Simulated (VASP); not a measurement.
# TmSb with LDA + U: from relaxation to properties

What structure does TmSb take at this level, and what are its properties? The steps: magnetic order: ferromagnetic, magnetic order: antiferromagnetic, q = (0, 0, 1/2), magnetic order: antiferromagnetic, q = (1/2, 1/2, 0), the orders side by side, full relaxation (LDA + U), second relaxation and density, ELF and potential (LDA + U). The start is a cell from a database of measured crystal structures.

Program: VASP 6.6.1. Level of theory: LDA, DFT+U (Tm f 7 eV), spin-polarised from a ferromagnetic start (one magnetic atom a cell); plane waves and PAW (Tm, Sb), in the first sound run; inputs show where later runs differ. Results are calculated unless marked as measured.

The database entry behind the starting cell differs from later determinations by our own check (an axis about 0.4 % long against later determinations), so it need not match the best structure at ambient conditions.

**1. Starting point**

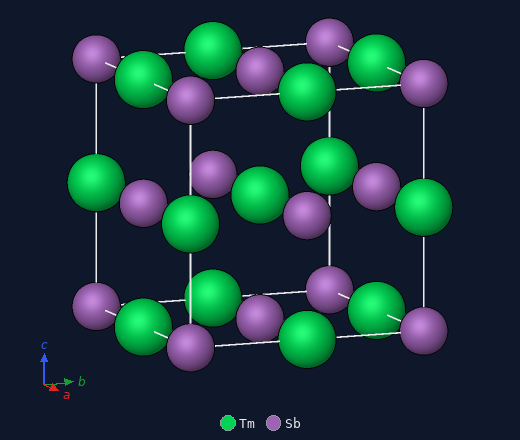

The starting structure, seen slightly off an axis (thulium green, antimony purple). This picture shows the conventional cell, with its axes. Some periodic images of atoms are drawn too.

Coordinates:

```
Tm Sb
1.0
     0.00000    3.05270    3.05270
     3.05270    0.00000    3.05270
     3.05270    3.05270    0.00000
Tm Sb
1 1
Direct
  0.50000 0.50000 0.50000
  0.00000 0.00000 0.00000
```

**2. Magnetic order: ferromagnetic**

The properties of a magnet depend on its order, so a few collinear patterns are compared first on the cell as listed, beginning with all moments parallel. LDA, the lowest rung, knows the local density alone. A Hubbard U penalises fractional filling of the localised shell, which semilocal functionals favour.

File INCAR:

```
SYSTEM = TmSb
PREC = Accurate
ENCUT = 450
EDIFF = 1E-06
NELM = 150
ISMEAR = 0
SIGMA = 0.05
LREAL = .FALSE.
ALGO = Normal
GGA = CA
NBANDS = 23
ISPIN = 2
MAGMOM = 2 0
LDAU = .TRUE.
LDAUTYPE = 2
LDAUL = 3 -1
LDAUU = 7 0
LDAUJ = 0 0
LDAUPRINT = 1
LASPH = .TRUE.
LMAXMIX = 6
AMIX = 0.2
BMIX = 1E-04
AMIX_MAG = 0.8
BMIX_MAG = 1E-04
LORBIT = 11
LWAVE = .FALSE.
LCHARG = .FALSE.
KPAR = 4
ISIF = 2
```

File POSCAR:

```
TmSb
1.0
    0.0000000000      3.0527000000      3.0527000000
    3.0527000000      0.0000000000      3.0527000000
    3.0527000000      3.0527000000      0.0000000000
Tm Sb
1 1
Direct
    0.5000000000      0.5000000000      0.5000000000
    0.0000000000      0.0000000000      0.0000000000
```

File KPOINTS:

```
Automatic mesh
0
Gamma
6 6 6
0 0 0
```

The projector-augmented-wave data sets are Tm and Sb (PBE family, release 64).

Command:

```bash
mpirun -np 4 vasp_std
```

Log:

```text
[banner, memory and clock lines left out]
running    4 mpi-ranks, on    1 nodes
 distrk:  each k-point on    1 cores,    4 groups
 distr:  one band on    1 cores,    1 groups

 POSCAR found type information on POSCAR TmSb
 POSCAR found :  2 types and       2 ions
|                                                                             |
|               ----> ADVICE to this user running VASP <----                  |
|                                                                             |
|     You enforced a specific xc type in the INCAR file but a different       |
|     [... a line on the potential file left out ...]
|     I HOPE YOU KNOW WHAT YOU ARE DOING!                                     |
|                                                                             |

 LDA part: xc-table for (Slater(with rela. corr.)+CA(PZ))
 , standard interpolation
 POSCAR, INCAR and KPOINTS ok, starting setup
 FFT: planning ... GRIDC
 FFT: planning ... GRID_SOFT
 FFT: planning ... GRID
 WAVECAR not read
 entering main loop
       N       E                     dE             d eps       ncg     rms          rms(c)
DAV:   1     0.159778040955E+03    0.15978E+03   -0.86967E+03  2154   0.624E+03
DAV:   2     0.199819218264E+02   -0.13980E+03   -0.13372E+03  2076   0.755E+02
DAV:   3    -0.280596174801E+01   -0.22788E+02   -0.22379E+02  2011   0.122E+02
DAV:   4    -0.699360196402E+01   -0.41876E+01   -0.41376E+01  2719   0.442E+01
DAV:   5    -0.761039427443E+01   -0.61679E+00   -0.61398E+00  2404   0.152E+01    0.253E+01
DAV:   6    -0.113586480854E+02   -0.37483E+01   -0.67932E+01  1900   0.171E+02    0.518E+01
DAV:   7    -0.807288503704E+01    0.32858E+01   -0.10429E+01  2138   0.805E+01    0.256E+01
DAV:   8    -0.849319430735E+01   -0.42031E+00   -0.34230E+00  2662   0.741E+01    0.231E+01
DAV:   9    -0.726583782602E+01    0.12274E+01   -0.38437E+00  2087   0.163E+02    0.190E+01
DAV:  10    -0.774120077136E+01   -0.47536E+00   -0.11592E+00  2183   0.103E+01    0.180E+01
DAV:  11    -0.761821906284E+01    0.12298E+00   -0.88018E-01  2325   0.245E+01    0.176E+01
DAV:  12    -0.765053143911E+01   -0.32312E-01   -0.25913E-01  2537   0.112E+01    0.104E+01
DAV:  13    -0.803915314836E+01   -0.38862E+00   -0.12561E-01  2467   0.116E+01    0.653E+00
DAV:  14    -0.823882465181E+01   -0.19967E+00   -0.34840E-01  2380   0.188E+01    0.388E+00
DAV:  15    -0.822776734643E+01    0.11057E-01   -0.14073E-01  2729   0.718E+00    0.500E+00
DAV:  16    -0.822917627089E+01   -0.14089E-02   -0.17665E-02  2224   0.675E-01    0.554E+00
DAV:  17    -0.822828054785E+01    0.89572E-03   -0.16175E-03  2833   0.807E-01    0.575E+00
DAV:  18    -0.823236050721E+01   -0.40800E-02   -0.28475E-02  1943   0.328E+00    0.618E+00
DAV:  19    -0.823186484941E+01    0.49566E-03   -0.30604E-03  2745   0.107E+00    0.611E+00
DAV:  20    -0.823014331591E+01    0.17215E-02   -0.10195E-02  1973   0.322E+00    0.407E+00
DAV:  21    -0.822865481162E+01    0.14885E-02   -0.14705E-03  2228   0.160E+00    0.334E+00
DAV:  22    -0.822976710345E+01   -0.11123E-02   -0.48108E-04  2219   0.802E-01    0.303E+00
DAV:  23    -0.823070704952E+01   -0.93995E-03   -0.17436E-03  2255   0.157E+00    0.280E+00
DAV:  24    -0.823053204315E+01    0.17501E-03   -0.62303E-03  2067   0.208E+00    0.187E+00
DAV:  25    -0.823053946549E+01   -0.74223E-05   -0.67787E-04  2485   0.241E-01    0.159E+00
DAV:  26    -0.823059547628E+01   -0.56011E-04   -0.14557E-04  2519   0.366E-01    0.128E+00
DAV:  27    -0.823055846618E+01    0.37010E-04   -0.13883E-04  2258   0.232E-01    0.113E+00
DAV:  28    -0.823053484296E+01    0.23623E-04   -0.25682E-05  2594   0.942E-02    0.932E-01
DAV:  29    -0.823049261528E+01    0.42228E-04   -0.65590E-05  2482   0.105E-01    0.526E-01
DAV:  30    -0.823048211201E+01    0.10503E-04   -0.15684E-05  2593   0.363E-02    0.415E-01
DAV:  31    -0.823046312224E+01    0.18990E-04   -0.24454E-05  2438   0.632E-02    0.167E-01
DAV:  32    -0.823046701060E+01   -0.38884E-05   -0.57225E-06  2313   0.245E-02    0.988E-02
DAV:  33    -0.823047523013E+01   -0.82195E-05   -0.29021E-06  1370   0.575E-02    0.707E-02
DAV:  34    -0.823047775525E+01   -0.25251E-05   -0.57663E-06  2048   0.688E-02    0.375E-02
DAV:  35    -0.823047848011E+01   -0.72486E-06   -0.78425E-07   989   0.317E-02
   1 F= -.82304785E+01 E0= -.82171376E+01  d E =-.266818E-01  mag=     1.6414
```

It took 18 s on 4 MPI ranks of Intel Xeon 6975P-C (Granite Rapids), shared host; peak memory 0.74 GiB.

Lines that name or quote the potential files are left out of all logs, and their timing lines are given in words.

Parts of OUTCAR (step 2):

```text
ion  position               nearest neighbor table
   1  0.500  0.500  0.500-   2 3.05   2 3.05   2 3.05   2 3.05   2 3.05   2 3.05
   2  0.000  0.000  0.000-   1 3.05   1 3.05   1 3.05   1 3.05   1 3.05   1 3.05

  LATTYP: Found a face centered cubic cell.
 ALAT       =     6.1054000000

 Subroutine GETGRP returns: Found 48 space group operations
 (whereof 48 operations were pure point group operations)

The static configuration has the point symmetry O_h .

 Found     16 irreducible k-points:

   k-points           NKPTS =     16   k-points in BZ     NKDIM =     16   number of bands    NBANDS=     23

   dimension x,y,z NGX =    30 NGY =   30 NGZ =   30
   dimension x,y,z NGXF=    60 NGYF=   60 NGZF=   60

   ENCUT  =  450.0 eV  33.07 Ry    5.75 a.u.   7.47  7.47  7.47*2*pi/ulx,y,z

   NELECT =      28.0000    total number of electrons

 k-points in reciprocal lattice and weights: Automatic mesh
   0.00000000  0.00000000  0.00000000       0.005
   0.16666667  0.00000000  0.00000000       0.037
   0.33333333  0.00000000  0.00000000       0.037
   0.50000000  0.00000000  0.00000000       0.019
   0.16666667  0.16666667  0.00000000       0.028
   0.33333333  0.16666667  0.00000000       0.111
   0.50000000  0.16666667  0.00000000       0.111
  -0.33333333  0.16666667  0.00000000       0.111
  -0.16666667  0.16666667  0.00000000       0.056
[...]
-0.33333333  0.33333333  0.16666667       0.111
  -0.33333333  0.50000000  0.16666667       0.056

atom =   1  type =  1  l = 3

 onsite density matrix

spin component  1

  0.9962  0.0000  0.0005 -0.0000  0.0000  0.0000 -0.0000
  0.0000  0.9948 -0.0000  0.0000 -0.0000  0.0000  0.0000
  0.0005 -0.0000  0.9959  0.0000 -0.0000 -0.0000  0.0000
 -0.0000  0.0000  0.0000  0.9966 -0.0000 -0.0000  0.0000
  0.0000 -0.0000 -0.0000 -0.0000  0.9959  0.0000 -0.0005
  0.0000  0.0000 -0.0000 -0.0000  0.0000  0.9955 -0.0000
 -0.0000  0.0000  0.0000  0.0000 -0.0005 -0.0000  0.9962

spin component  2

  0.6813  0.0000 -0.2421 -0.0000 -0.0000 -0.0000 -0.0000
  0.0000  0.9933 -0.0000  0.0000 -0.0000  0.0000  0.0000
 -0.2421 -0.0000  0.8063 -0.0000  0.0000  0.0000 -0.0000
 -0.0000  0.0000 -0.0000  0.4938  0.0000 -0.0000 -0.0000
 -0.0000 -0.0000  0.0000  0.0000  0.8063 -0.0000  0.2421
 -0.0000  0.0000  0.0000 -0.0000 -0.0000  0.9938 -0.0000
 -0.0000  0.0000 -0.0000 -0.0000  0.2421 -0.0000  0.6813

 occupancies and eigenvectors

  o =  0.4938  v =  0.0000  0.0000  0.0000  0.0000  0.0000  0.0000  0.0000  0.7906 -0.0000  0.6124  0.0059 -0.0001  0.0000  0.0001      0.0000  0.0000  0.0000  0.0000  0.0000  0.0000  0.0000  0.0000  0.0000  0.0000  0.0000  0.0000  0.0000  0.0000
  o =  0.4938  v =  0.0000  0.0000  0.0000  0.0000  0.0000  0.0000  0.0000  0.0047 -0.0000  0.0036 -1.0000  0.0044 -0.0000 -0.0057      0.0000  0.0000  0.0000  0.0000  0.0000  0.0000  0.0000  0.0000  0.0000  0.0000  0.0000  0.0000  0.0000  0.0000
  o =  0.4938  v =  0.0000  0.0000  0.0000  0.0000  0.0000  0.0000  0.0000 -0.0001  0.0000 -0.0001 -0.0073 -0.6124 -0.0000  0.7905      0.0000  0.0000  0.0000  0.0000  0.0000  0.0000  0.0000  0.0000  0.0000  0.0000  0.0000  0.0000  0.0000  0.0000
  o =  0.9933  v =  0.0000  0.0000  0.0000  0.0000  0.0000  0.0000  0.0000  0.0000  1.0000 -0.0000 -0.0000 -0.0000 -0.0000 -0.0000      0.0000  0.0000  0.0000  0.0000  0.0000  0.0000  0.0000  0.0000  0.0000  0.0000  0.0000  0.0000  0.0000  0.0000
  o =  0.9938  v =  0.0000  0.0000  0.0000  0.0000  0.0000  0.0000  0.0000 -0.0000 -0.0000  0.0000  0.0000 -0.0067 -1.0000 -0.0052      0.0000  0.0000  0.0000  0.0000  0.0000  0.0000  0.0000  0.0000  0.0000  0.0000  0.0000  0.0000  0.0000  0.0000
  o =  0.9938  v =  0.0000  0.0000  0.0000  0.0000  0.0000  0.0000  0.0000 -0.6124  0.0000  0.7906  0.0000 -0.0021  0.0000 -0.0016      0.0000  0.0000  0.0000  0.0000  0.0000  0.0000  0.0000  0.0000  0.0000  0.0000  0.0000  0.0000  0.0000  0.0000
  o =  0.9938  v =  0.0000  0.0000  0.0000  0.0000  0.0000  0.0000  0.0000 -0.0016  0.0000  0.0021 -0.0000  0.7905 -0.0084  0.6123      0.0000  0.0000  0.0000  0.0000  0.0000  0.0000  0.0000  0.0000  0.0000  0.0000  0.0000  0.0000  0.0000  0.0000
  o =  0.9948  v =  0.0000  1.0000 -0.0000  0.0000  0.0000  0.0000  0.0000  0.0000  0.0000  0.0000  0.0000  0.0000  0.0000  0.0000      0.0000  0.0000  0.0000  0.0000  0.0000  0.0000  0.0000  0.0000  0.0000  0.0000  0.0000  0.0000  0.0000  0.0000
  o =  0.9955  v =  0.0000 -0.0000 -0.0000 -0.0000  0.0144  0.9998  0.0111  0.0000  0.0000  0.0000  0.0000  0.0000  0.0000  0.0000      0.0000  0.0000  0.0000  0.0000  0.0000  0.0000  0.0000  0.0000  0.0000  0.0000  0.0000  0.0000  0.0000  0.0000
  o =  0.9955  v = -0.6124  0.0000  0.7906 -0.0000  0.0000  0.0000 -0.0000  0.0000  0.0000  0.0000  0.0000  0.0000  0.0000  0.0000      0.0000  0.0000  0.0000  0.0000  0.0000  0.0000  0.0000  0.0000  0.0000  0.0000  0.0000  0.0000  0.0000  0.0000
  o =  0.9955  v =  0.0000 -0.0000 -0.0000 -0.0000  0.7904 -0.0182  0.6123  0.0000  0.0000  0.0000  0.0000  0.0000  0.0000  0.0000      0.0000  0.0000  0.0000  0.0000  0.0000  0.0000  0.0000  0.0000  0.0000  0.0000  0.0000  0.0000  0.0000  0.0000
  o =  0.9966  v =  0.0000 -0.0000  0.0000  0.9896 -0.0881  0.0000  0.1138  0.0000  0.0000  0.0000  0.0000  0.0000  0.0000  0.0000      0.0000  0.0000  0.0000  0.0000  0.0000  0.0000  0.0000  0.0000  0.0000  0.0000  0.0000  0.0000  0.0000  0.0000
  o =  0.9966  v = -0.7906 -0.0000 -0.6124  0.0000 -0.0000 -0.0000  0.0000  0.0000  0.0000  0.0000  0.0000  0.0000  0.0000  0.0000      0.0000  0.0000  0.0000  0.0000  0.0000  0.0000  0.0000  0.0000  0.0000  0.0000  0.0000  0.0000  0.0000  0.0000
  o =  0.9966  v =  0.0000  0.0000  0.0000 -0.1439 -0.6060  0.0000  0.7823  0.0000  0.0000  0.0000  0.0000  0.0000  0.0000  0.0000      0.0000  0.0000  0.0000  0.0000  0.0000  0.0000  0.0000  0.0000  0.0000  0.0000  0.0000  0.0000  0.0000  0.0000

 average (electrostatic) potential at core
       1 -33.6344       2 -86.7946

 E-fermi :   3.8863

 spin component 1
 k-point     1 :       0.0000    0.0000    0.0000
  band No.  band energies     occupation
    ...
      8      -1.0949      1.00000
      9      -0.4883      1.00000
     10      -0.4883      1.00000
     11      -0.4883      1.00000
     12      -0.3429      1.00000
     13       5.3335      0.00000
     14       5.3335      0.00000
     15       5.3335      0.00000
     16       6.2045      0.00000
     17       6.2045      0.00000
    ...

 k-point     2 :       0.1667    0.0000    0.0000
  band No.  band energies     occupation
    ...
      9      -0.4948      1.00000
     10      -0.4948      1.00000
     11      -0.4879      1.00000
     12      -0.3382      1.00000
     13       3.3091      1.00000
     14       4.2393      0.00000
     15       4.2393      0.00000
     16       6.6122      0.00000
     17       6.6606      0.00000
     18       6.6606      0.00000
    ...

 k-point     3 :       0.3333    0.0000    0.0000
  band No.  band energies     occupation
    ...
     11      -0.4872      1.00000
     12      -0.3284      1.00000
     13       1.0809      1.00000
     14       3.2256      1.00000
     15       3.2256      1.00000
     16       7.0277      0.00000
     17       7.6259      0.00000
     18       7.6259      0.00000
     19      10.1660      0.00000
     20      10.6520      0.00000
    ...

 k-point     4 :       0.5000    0.0000    0.0000
  band No.  band energies     occupation
    ...
     11      -0.4868      1.00000
     12      -0.3220      1.00000
     13       0.0017      1.00000
     14       2.8674      1.00000
     15       2.8674      1.00000
     16       8.0439      0.00000
     17       8.3646      0.00000
     18       8.4681      0.00000
     19       8.4681      0.00000
     20      10.8464      0.00000
    ...

 k-point     5 :       0.1667    0.1667    0.0000
  band No.  band energies     occupation
    ...
      9      -0.4950      1.00000
     10      -0.4943      1.00000
     11      -0.4943      1.00000
     12      -0.3365      1.00000
     13       2.8868      1.00000
     14       4.4135      0.00000
     15       4.4135      0.00000
     16       5.5759      0.00000
     17       7.2296      0.00000
     18       7.7719      0.00000
    ...

 k-point     6 :       0.3333    0.1667    0.0000
  band No.  band energies     occupation
    ...
     11      -0.4950      1.00000
     12      -0.3282      1.00000
     13       1.5926      1.00000
     14       3.2587      1.00000
     15       3.6843      1.00000
     16       5.9551      0.00000
     17       7.8339      0.00000
     18       8.0404      0.00000
     19       9.1767      0.00000
     20       9.7614      0.00000
    ...

  Total       -0.2950783     -0.2950783     -0.2950783     -0.0000000      0.0000000      0.0000000
  in kB       -8.3093186     -8.3093186     -8.3093186     -0.0000000      0.0000000      0.0000000
  external PRESSURE =      -8.3093186 kB  Pullay stress =       0.0000000 kB

  energy-cutoff  :      450.00
  volume of cell :       56.90
      direct lattice vectors                 reciprocal lattice vectors
     0.000000000  3.052700000  3.052700000    -0.163789432  0.163789432  0.163789432
     3.052700000  0.000000000  3.052700000     0.163789432 -0.163789432  0.163789432
     3.052700000  3.052700000  0.000000000     0.163789432  0.163789432 -0.163789432

 POSITION                                       TOTAL-FORCE (eV/Angst)
 -----------------------------------------------------------------------------------
      3.05270      3.05270      3.05270         0.000000     -0.000000     -0.000000
      0.00000      0.00000      0.00000        -0.000000      0.000000      0.000000
 -----------------------------------------------------------------------------------
    total drift:                                0.000000     -0.000000      0.000000

  FREE ENERGIE OF THE ION-ELECTRON SYSTEM (eV)
  ---------------------------------------------------
  free  energy   TOTEN  =        -8.2304784801 eV

  energy  without entropy=       -8.2037966548  energy(sigma->0) =       -8.21713757

 total charge
# of ion       s       p       d       f       tot
--------------------------------------------------
    1        2.127   5.953   0.466  12.418  20.964
    2        1.141   1.438   0.011   0.000   2.591
--------------------------------------------------
tot          3.268   7.391   0.477  12.418  23.554

 magnetization (x)
# of ion       s       p       d       f       tot
--------------------------------------------------
    1        0.003  -0.010   0.026   1.514   1.533
    2        0.001   0.026   0.001   0.000   0.027
--------------------------------------------------
tot          0.003   0.015   0.027   1.514   1.560

[... 6 further parts left out ...]
```

The k-mesh is coarse for a metal. DFT+U on an f shell has many metastable occupations, and no search among them was made. The PAW data sets were made with PBE, a small mismatch for LDA.

Numbers from this step:

* SCF cycles: 35
* electrons: 28
* bands: 23
* irreducible k-points: 16
* symmetry operations: 48
* free energy (TOTEN): -8.230 eV
* energy at zero smearing: -8.217 eV
* Fermi energy: 3.886 eV
* pressure: -0.8309 GPa
* moment of the cell, from the last line of the log: 1.641 μB
* metallic: yes

Spin moment in the PAW sphere by atom:

```
atom  spin moment in the PAW sphere (μB)
 Tm1                                1.53
 Sb2                                0.03
```

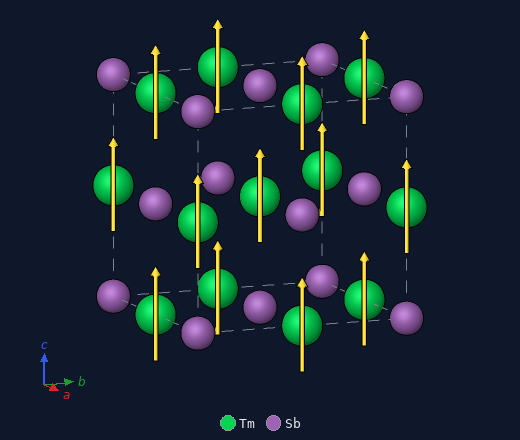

Spin moment in the PAW sphere as arrows, the longest 1.53 μB. Up and down stand for the sign. Arrows give size and sign along the axis of quantisation, drawn up and down the page. Some periodic images of atoms are drawn too.

The run ends ferromagnetic with a largest moment of 1.53 μB, and the mesh shows no gap.

(Continued in part 2 of 6.)

[Lines on the potential files, build, host, timing and source positions are cut from VASP's logs without a mark.]

[Logs are printed without paths, hosts, clocks, repeated set-up lines and the standing remarks that a program may print on its own settings, such as how far it seeks lower states.]

[Hosts, paths, dates, database ids (printed as entryN), source tags and the programs' standing remarks are cut or masked in the printed files.]

[A measured line is paired with the nearest computed mode of its activity, which favours agreement.]

[In band tables of VASP the shares of atoms and orbitals are scaled to a sum of 1 inside the atoms' spheres.]
